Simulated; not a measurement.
# BP: one crystal, several gaps

BP in the cubic space group F4̄3m; a = 4.538 Å. Every run used the same cell, in the unnamed code. The cell is the measured one.

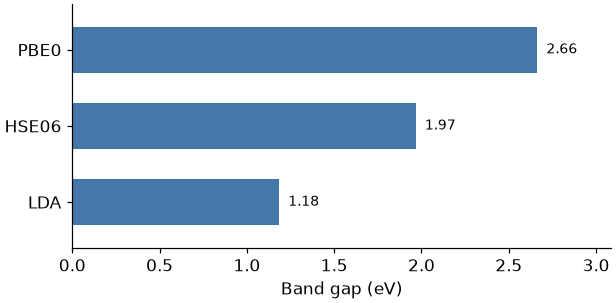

LDA gives the smallest gap, 1.18 eV, and PBE0 the largest, 2.66 eV. All place the valence top at Γ and the conduction bottom between Γ and X.

Values given without a source come from calculations.

Measured cost of this study's runs, whether or not they are used above (unnamed code, LDA, BP, 2 atoms, cutoff 420 eV), all on 4 threads of Intel Xeon Platinum 8488C (Sapphire Rapids), shared host:

| run | k-mesh | dense mesh | runs | wall time |
| --- | --- | --- | --- | --- |
| SCF | 6×6×6 | – | 1 | 1.4 s |
| SCF | 10×10×10 | – | 1 | 0.47 s |
| SCF, dense-mesh levels and bands, from a saved state | 10×10×10 | 16×16×16 | 1 | 2.2 s |
| SCF and states at listed k-points, from a saved state | 10×10×10 | – | 3 | 0.53 to 0.77 s each |
